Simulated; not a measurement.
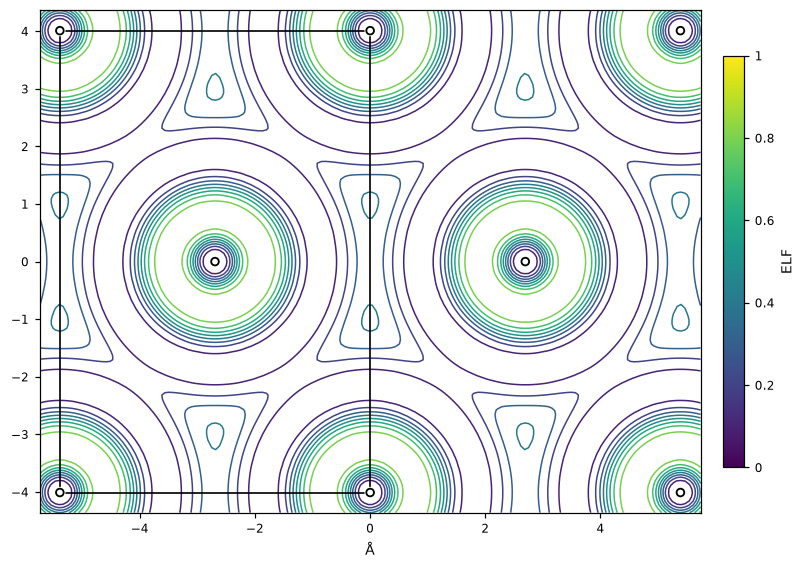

Figure. Rb. ELF on the (010) plane of the conventional cell. Circles mark the nuclei in the plane (Rb).

Space group Fmmm; changed on purpose from its base cell (engineering shear strain xy -0.1400, equal normal strain along x and y -0.0175); computed without spin polarisation.

All numbers below come from DFT LDA, scalar-relativistic, plane waves, PAW.

In a PAW calculation such maps are meaningful between the atoms, not at the nuclei.

```
CELL_PARAMETERS angstrom
0.00000 0.00000 -5.38809
-4.91664 -4.91664 0.00000
-5.67097 5.67097 0.00000
ATOMIC_POSITIONS crystal
Rb 0.50000 0.50000 0.00000
Rb 0.00000 0.50000 0.50000
Rb 0.50000 0.00000 0.50000
Rb 0.00000 0.00000 0.00000
```

What does the map show?

Answer. Atoms in the plane: Rb. Rb–Rb (4.83 Å): the ELF is about 0.15 at the midpoint; no shared electron pair shows on this line. The features right at Rb lie inside the PAW spheres, where the map follows smoothed inner orbitals and isn't to be read closely.

Cost: the LDA single point behind this needed 8 s of wall time on one thread of Intel Xeon Platinum 8488C (Sapphire Rapids), with a peak memory of 0.5 GiB. The host was shared with other jobs. The program was a development build.
